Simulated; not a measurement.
# In2O3 (R-3c): Y_In, q = +1, part 2 of 2

Wanted: the geometry of Y_In at charge +1 in In2O3 (R-3c), and the states that it brings. We take a cell of 80 host atoms with 1 In taken out and 1 Y put in.

Plane-wave PAW DFT, r2SCAN; relaxation and single points of a defect supercell at fixed charge in a uniform background.

So far: Set-up; Relaxing the atoms, r2SCAN.

## Step 2: Relaxing the atoms, r2SCAN (continued)

Level of this step: plane-wave PAW DFT, r2SCAN; relaxation of all atoms of a defect supercell at fixed charge in a uniform background; PAW set soft_1.

Step by step:

```
step  energy less that of the first step (eV)  largest force component (eV/Å)
   1                                   0.0000                          1.6342
   2                                  -1.1667                          0.5179
   3                                  -1.4497                          0.0750
   4                                  -1.4539                          0.0488
   5                                  -1.4544                          0.0118
   6                                  -1.4545                          0.0044
```

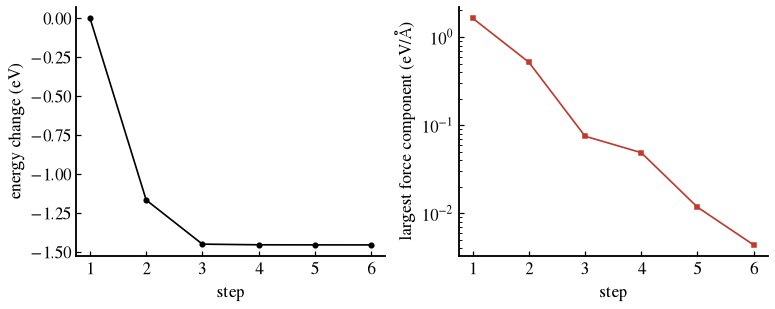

Energy and largest force along the relaxation.

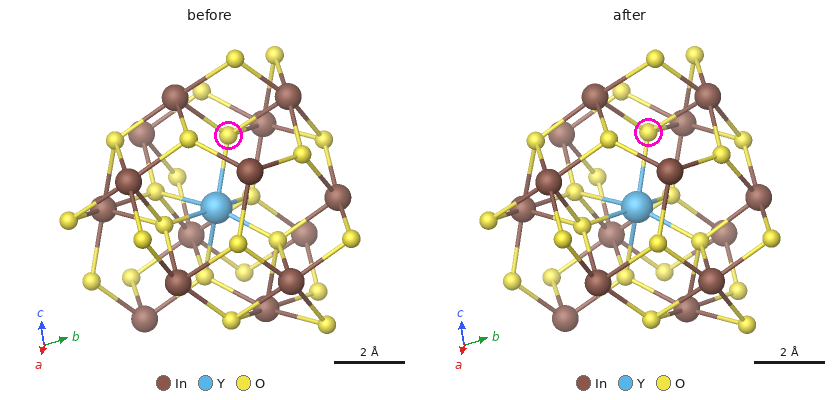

Before and after: the atoms that start within 5 Å of the centre. O19, which moves most, is ringed if it is among them.

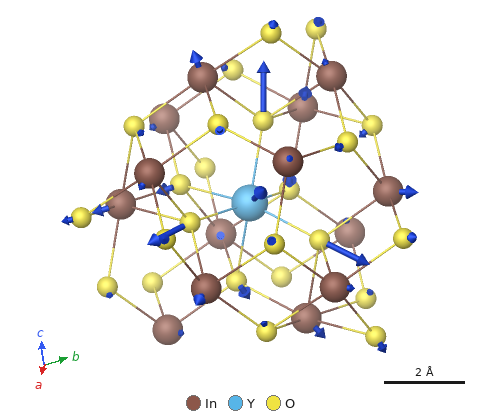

Displacements in the relaxation from the typed sites near the centre, exaggerated, the mean shift taken out; the longest in the cell stands for 0.09 Å.

The atoms that moved most (Å, from the sites as typed, ahead of the random displacement, the mean shift of all atoms taken out):

```
atom      dx      dy      dz  length
 O19  -0.045  -0.080   0.015   0.092
 O28  -0.042   0.072   0.022   0.087
 O50   0.083   0.001   0.015   0.084
  Y2  -0.004   0.000   0.061   0.061
 O27  -0.020  -0.021  -0.024   0.038
 O16   0.026  -0.008  -0.023   0.036
In21  -0.023   0.019   0.019   0.036
In11   0.000  -0.030   0.018   0.035
```

The largest force component ends at 0.0044 eV/Å, within the tolerance of 0.02 eV/Å. The energy fell by 1.45 eV, counted from the randomly displaced start.

Neighbours of Y2 at the end:

```
atom  distance (Å)
 O28         2.189
 O50         2.192
 O19         2.194
 O45         2.329
 O27         2.329
 O16         2.334
 In1         3.192
In64         3.295
In34         3.297
In54         3.303
```

## Step 3: Single point on the relaxed structure

Defect states can disperse in a cell of this size, so the energy is taken again at a 2×2×2 shifted mesh, on the relaxed structure. This run also reports how far each state near the gap is spread, and the spin density at the nuclei.

The sampling is now a 2×2×2 shifted mesh.

Input file qp1_M1.point/input.yaml:

```yaml
crystal:
  checkpoint: "../qp1_M1.relax.run"
  host: checkpoint
total_charge: 1
basis:
  ecutwfc: 500
  xc_grid: 2
hamiltonian:
  xc: r2scan
  pseudopotentials: { kind: paw, paw: { folder: soft_1 } }
kpoints:
  mp_grid: { grid: [2, 2, 2], shift: [0.5, 0.5, 0.5] }
magnetization:
  spin_polarized: true
  initial_magnetization: 1
  spin_locking: { lock_magnetization: hard }
scf:
  occupations: { method: fermi_dirac, width: 0.01 }
  max_iter: 60
output:
  forces: true
  eigenvalues: true
  charged_corrections:
    epsilon: [5.22, 5.22, 4.98]
    static_epsilon: [12.14, 12.14, 15.15]
    defect_position: [0.428533, 0.428533, 0.428533]
  eigenstates: { localisation: true }
  populations: true
  efg: {}
  band_densities: [{ bands: [v1, v1] }, { bands: [c1, c1] }]
  write_density: true
  write_potential: true
  volumetric_format: npy
checkpoint:
  read: "../qp1_M1.relax.run"
  write: "../qp1_M1.point.run"
  compress: false
  write_wavefunctions: false
  write_every: 100000
```

On the command line:

```bash
$ dft run input.yaml --threads 4 --pin off --max-ram 15073MiB --backend cpu --events-out ev --progress --plain --runs-dir out
```

Numbers of over 12 decimals in the logs are rounded to 6 here.

The program printed:

```text
[...]
crystal.checkpoint: the structure is that of <dir>, a `relax` run, at its step 6: its result, under r2scan at a charge of 1 e; 80 atoms read, 0 with a starting moment; crystal.structure_sha256 for this input is
Y, In: output.efg is read without spin–orbit coupling, which moves field gradients at and beside such atoms by some per cent and up to a factor of two; PAW files take it under magnetization.noncollinear and magnetization.spin_orbit
[...]
Crystal: 80 atoms, lattice volume = 1020.616 Å³
Basis set: ecut = 500 eV, 25859 PW (Γ), exchange–correlation on 180×180×180 points (8 copies of the dense FFT grid, shifted against one another)
Bands: 431, of which v1, the nominal top of the filled ones, is band 351 counted from 1 (350 counted from 0)
Symmetry: 1 space group operations
[...]
k-points: 4 of 8 (time reversal used)
[...]
Stability of the state it starts from, as read at its close in the collinear treatment: not read, because the mixer in use, unlike msr1, does not test its closes by its own steps (another_mixer); its run was given moments
Starting moments: Σ|m| = 1 μB on 80 of 80 sites; this step starts from the density that it was given
[...]
SCF iter   1: F=—  HF=-205154.679484 eV  |F-HF|=—  |Δ(HF+E_count)|=         —  Δρ=1.79e-3 (↑3.86e-4 ↓1.79e-3)  dr2=2.81e-2  dr2_τ=4.23e-4  dr2_m=7.23e-3  M=1.000 μB ∫|m|=1.211 μB  β_m=1.20  ethr=4.05e-6  ⟨swp⟩=4.5  Hψ=21057  notcnv=0
[...]
spin=Collinear: Kerker preconditioning applied to the charge; magnetization (m = ρ↑ − ρ↓) channel mixes plain (no charge-response kernel on spin).
SCF iter   2: F=—  HF=-205154.680934 eV  |F-HF|=—  |Δ(HF+E_count)|=   1.45e-3  Δρ=8.03e-4 (↑6.24e-4 ↓8.03e-4)  dr2=1.60e-2  dr2_τ=7.21e-5  dr2_m=1.28e-4  M=1.000 μB ∫|m|=1.210 μB  β_m=1.20  ethr=4.01e-6  ⟨swp⟩=2.0  Hψ=6794  notcnv=0  κ⁻¹=1.0e0(r=1)
[...]
SCF iter  16: F=-205154.683426 eV  HF=-205154.683426 eV  |F-HF|=1.92e-9  |Δ(HF+E_count)|=   1.56e-8  Δρ=1.09e-6 (↑1.03e-6 ↓1.09e-6)  dr2=4.21e-8  dr2_τ=4.73e-10  dr2_m=2.73e-10  M=1.000 μB ∫|m|=1.205 μB  ethr=1.05e-11  ⟨swp⟩=6.0  Hψ=15852  notcnv=0
SCF 1 converged in 16 iterations: F = -205154.683426 eV  dr2 = 4.21e-8
[...]
this state was not tested for a lower state beside it, because the mixer in use, unlike msr1, does not test its closes by its own steps (another_mixer; see scf.mixing.algorithm and scf.lower_state_search)
SCF converged after 16 iterations
Magnetization: 1.0000 μB (351.0000 up, 350.0000 down)
Absolute magnetization: 1.2093 μB (∫|ρ↑−ρ↓|, with the PAW one-centre terms)
[...]
Per-site moments (μB) at R_I (Å): [(0.000654152, 0.876397), (-0.000276037, 0.903143), (0.000414984, 0.877702), [... 77 left out ...]
Free energy (F): -205154.683426 eV
[...]
Internal energy: -205154.668717 eV  (E = F + TS)
E sigma→0 (E₀):  -205154.676071 eV
Entropy (-TS):   -0.014708 eV (-0.184 meV/atom)
Fermi energy:    8.485653 (↑ 9.660825, ↓ 8.485653) eV
[...]
--- Forces (eV/Å), atoms counted from 1 ---
  atom   1  In     0.02674819    -0.00216143     0.05668897
  atom   2  Y      0.01681339    -0.04614748    -0.02035882
  [... 13 atoms left out ...]
  atom  16  O     -0.00878218     0.00608824    -0.02083638
  [... 2 atoms left out ...]
  atom  19  O     -0.00254289     0.00606677     0.01733654
  [... 7 atoms left out ...]
  atom  27  O      0.00235005     0.01261781    -0.02331700
  atom  28  O      0.00223138     0.04831714     0.01521522
  [... 16 atoms left out ...]
  atom  45  O      0.01193317    -0.00091501    -0.03096875
  [... 4 atoms left out ...]
  atom  50  O      0.02713901    -0.00288913     0.02298022
  [... 3 atoms left out ...]
  atom  54  In    -0.05002192    -0.00099229     0.00237375
  [... 9 atoms left out ...]
  atom  64  In     0.02622414     0.00227257    -0.01085274
  [... 16 atoms left out ...]
  max |Σ_I F_I| component: 7.27e-4 eV/Å
--- PAW observables at the nuclei: V_zz in 10²¹ V/m², potentials from the cell's mean, atoms counted from 1 ---
  atom   1  In V_zz =    +5.005124   η = 0.0124   by run symmetry: allowed
            electrostatic potential = -7942.354701 V   contact ρ = 1198054.480386 e/Å³   contact ρ_s (e/Å³): all electrons -0.325474, valence -0.312257
  atom   2  Y  V_zz =    +6.190037   η = 0.0254   by run symmetry: allowed
[...]
atom  16  O  V_zz =    -5.590437   η = 0.5390   by run symmetry: allowed
[...]
atom  19  O  V_zz =    -4.795329   η = 0.9143   by run symmetry: allowed
[...]
atom  27  O  V_zz =    -5.559587   η = 0.5634   by run symmetry: allowed
[...]
atom  28  O  V_zz =    -4.753246   η = 0.9520   by run symmetry: allowed
[...]
atom  45  O  V_zz =    -5.554643   η = 0.5584   by run symmetry: allowed
[...]
atom  50  O  V_zz =    -4.731610   η = 0.9392   by run symmetry: allowed
[...]
atom  54  In V_zz =    +4.355912   η = 0.2832   by run symmetry: allowed
[...]
atom  64  In V_zz =    +4.298053   η = 0.2418   by run symmetry: allowed
[...]
F Makov-Payne    = n/a  (the rows are of the electrons' constant alone; dft place-levels tells what screens the charge)
[...]
--- Band table (eV; the first three rows and the last of 8) ---
[...]
[... further k-points left out ...]
--- Löwdin populations: 80 sites ---
  site symbol       q [e]    m [muB]
     0     In     11.7386    -0.0041
     1      Y      9.6929    -0.0045
  [... 13 atoms left out ...]
    15      O      6.7604     0.0287
  [... 2 atoms left out ...]
    18      O      6.7551     0.0286
  [... 7 atoms left out ...]
    26      O      6.7616     0.0229
    27      O      6.7562     0.0234
  [... 16 atoms left out ...]
    44      O      6.7606     0.0264
  [... 4 atoms left out ...]
    49      O      6.7562     0.0246
  [... 3 atoms left out ...]
    53     In     11.7386    -0.0040
  [... 9 atoms left out ...]
    63     In     11.7391    -0.0042
  [... 16 atoms left out ...]
  spilling = 0.003651 (of n_electrons = 701.000000)
--- Band densities, each state counted as filled ---
  window                                       electrons  max residual (eV)  cut levels
  bands: [v1, v1]                    1.000000 + 1.000000             1.5e-8           0
  bands: [c1, c1]                    1.000000 + 1.000000             2.1e-4           0
```

Elapsed: 14 min, on 4 threads of Arm Neoverse V1, shared host; peak memory 11 GiB; 56 min of CPU time.

The column dr2 measures how far the density is from self-consistency, as an energy; F and HF (Harris–Foulkes) agree once it is small.

Under r2SCAN at a 2×2×2 shifted mesh the largest force component on this structure is 0.07 eV/Å.

States next to the filling edge at the first k-point, on the run's own zero (eigenstates.tsv). The participation number counts the atoms that a state is spread over, of 80; bands count from 0.

```
spin  band  energy (eV)  occupation  participation  largest share on  share
down   345        8.435        0.99           48.6                O8   0.04
down   346        8.451        0.97           49.0               O10   0.04
down   347        8.453        0.96           50.1               O77   0.04
down   348        8.475        0.75           50.7               O27   0.03
down   349        8.476        0.72           48.3               O45   0.04
down   350        8.483        0.57           44.2               O16   0.04
down   351       10.876        0.00           79.1              In72   0.01
down   352       12.670        0.00           78.9               O30   0.01
down   353       13.903        0.00           73.5               O68   0.02
down   354       13.935        0.00           72.7              In51   0.02
down   355       13.964        0.00           58.2               In4   0.04
  up   345        8.387        1.00           47.4               O35   0.03
  up   346        8.408        1.00           48.4               O10   0.04
  up   347        8.409        1.00           51.6               O16   0.03
  up   348        8.427        1.00           53.6               O25   0.03
  up   349        8.428        1.00           47.9               O49   0.04
  up   350        8.431        1.00           48.9               O59   0.04
  up   351       10.863        0.00           79.1              In72   0.01
  up   352       12.652        0.00           78.9               O30   0.01
  up   353       13.882        0.00           73.5               O68   0.02
  up   354       13.913        0.00           72.7              In51   0.02
  up   355       13.943        0.00           58.0               In4   0.04
```

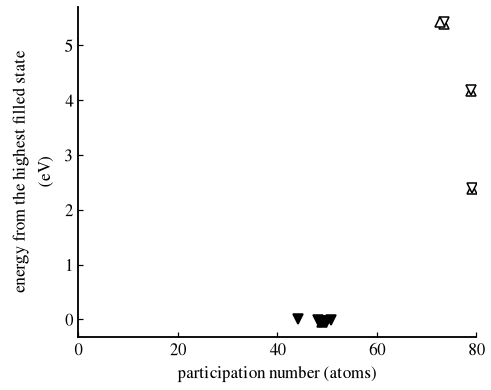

States next to the filling edge at the first k-point: energy against spread. Filled marks are occupied, open marks empty; triangles up and down are the spins.

Valence electrons by atom (Löwdin), nearest atoms first, with the excess over far atoms of the same element, which can also hold differences between inequivalent host sites (the log counts sites from 0):

```
atom  distance from the centre (Å)  electrons  excess
  Y2                          0.06      9.693       -
 O50                          2.21      6.756  -0.017
 O28                          2.21      6.756  -0.017
 O19                          2.22      6.755  -0.018
 O45                          2.28      6.761  -0.013
 O27                          2.29      6.762  -0.012
 O16                          2.29      6.760  -0.013
 In1                          3.13     11.739   0.009
```

The atoms' spheres hold 1.02 of the 1 μB, none over 0.03 μB.

Isotropic hyperfine couplings from the contact spin densities (Fermi contact term with core polarisation, no dipolar part), the largest:

```
atom  isotope  distance from the centre (Å)  contact spin density (e/Å³)  A (MHz)
In33    115In                          4.01                       -0.433    -63.2
In53    115In                          4.01                       -0.392    -57.3
In13    115In                          4.01                       -0.375    -54.8
In52    115In                          5.50                       -0.363    -53.1
In72    115In                          7.99                       -0.349    -50.9
In63    115In                          4.01                       -0.348    -50.8
In64    115In                          3.28                       -0.347    -50.6
In44    115In                          6.39                       -0.345    -50.4
In71    115In                          6.59                       -0.339    -49.5
In32    115In                          5.51                       -0.337    -49.2
```

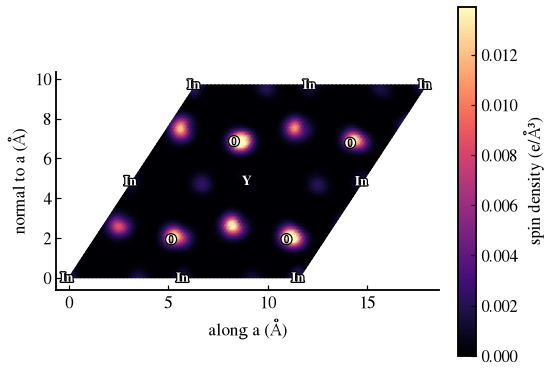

Spin density in the ac plane at fractional y = 0.429, through the centre, with atoms of Y and O and In within 0.45 Å of it.

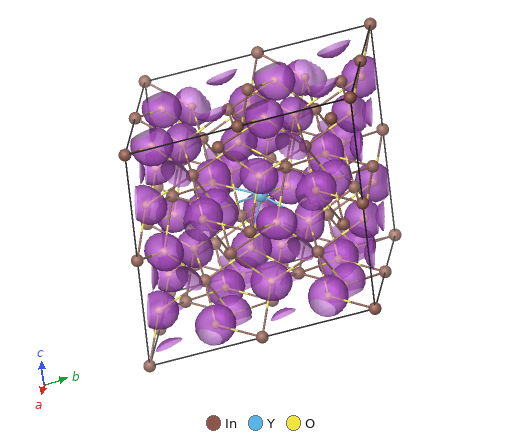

Surface of spin density = 0.0033 e/Å³, which holds about 70 % of the integral of its size. Bonds to atoms that aren't drawn are left out.

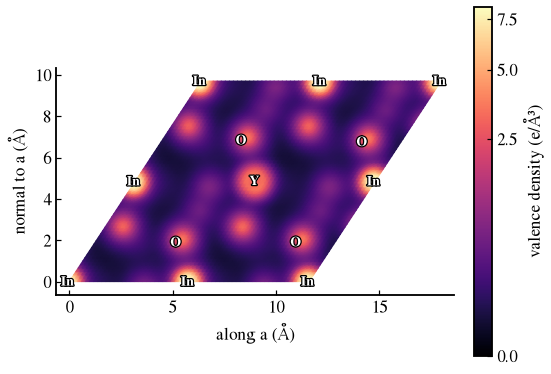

Valence density in the ac plane at fractional y = 0.429, through the centre, with atoms of Y and O and In within 0.45 Å of it. It is the smooth field of the valence electrons, not physical close to the nuclei. The colour scale is stretched toward low values.

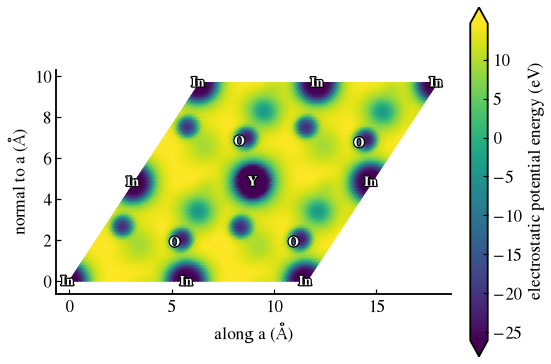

Electrostatic potential energy in the ac plane at fractional y = 0.429, through the centre, with atoms of Y and O and In within 0.45 Å of it. With pseudopotentials it is smooth inside the atoms' cores, unlike the true potential.

From the caveats of place-levels on the r2SCAN run of this state at a 2×2×2 shifted mesh, each cut to its opening words:

- charge +1 (1 μB): it parts from the run at its places by a charge that spreads by about 4.4 Å along one vector (1.6 Å or more is wide), by its potential at epsilon [5.22, 5.22, [...]
- charge +1 (1 μB): a band-filling correction moves a carrier to the host's band edge, which changes its energy by -0.108 eV
- charge +1 (1 μB): flagged: stability check not made

## Step 4: Outcome

```yaml
charge: +1
total_moment: 1.00 μB, locked in the input
energy_gained_in_the_first_finished_relaxation_of_this_state_as_set_up: 1.45 eV, from the randomly displaced start
largest_displacement_from_the_ideal_sites: 0.09 Å
neighbours_of_y2: O 2.19, O 2.19, O 2.19, O 2.33, O 2.33, O 2.33 Å
move_of_y2_off_its_site: 0.06 Å
states_at_the_filling_edge: filled in part
```

At charge +1 the cell relaxes by 1.45 eV from its start (a figure that depends in part on that start) in its first finished relaxation; after the last one (r2SCAN) atoms stand up to 0.09 Å from the ideal sites. place-levels (r2SCAN) holds charge +1 at 1 μB, and puts (+1/0) at 0.00 eV (with band filling) above the valence top, with a gap of 1.80 eV. The energy fell by 1.455 eV from the randomly displaced start; against the sites as typed, O19 ends farthest off, by 0.09 Å, once the mean shift is taken out. Against a neutral run at the same places, place-levels reads the difference in charge as wide (4.38 Å where it is widest against the cell, wide from 1.57 Å); the carrier so read can be that of either run. Under r2SCAN at a 2×2×2 shifted mesh, some levels at the filling edge are filled in part, under a smearing of 0.01 eV. Under r2SCAN at a 2×2×2 shifted mesh, the place-levels run that reads this state adds a band-filling term of -0.11 eV, which it does where it finds carriers beyond a band edge of the host. Under r2SCAN the spin or a carrier reads as spread out; as far as it is, those hyperfine couplings shrink as the cell grows and aren't those of a centre alone. What this leaves open: r2SCAN makes the gap too small and tends to spread out bound carriers; spin–orbit coupling, which can matter with heavy atoms, is left out.

[Logs are printed without paths, hosts, clocks, repeated set-up lines and the standing remarks that a program may print on its own settings, such as how far it seeks lower states.]

[Hosts, paths, dates, database ids (printed as entryN), source tags and the programs' standing remarks are cut or masked in the printed files.]

[A defect's name tells the site on which it was built; relaxed atoms can leave that site.]

[For some hosts the program warned that the k-mesh of the response run may be too coarse for force constants and the static dielectric constant; such warnings are not shown here.]
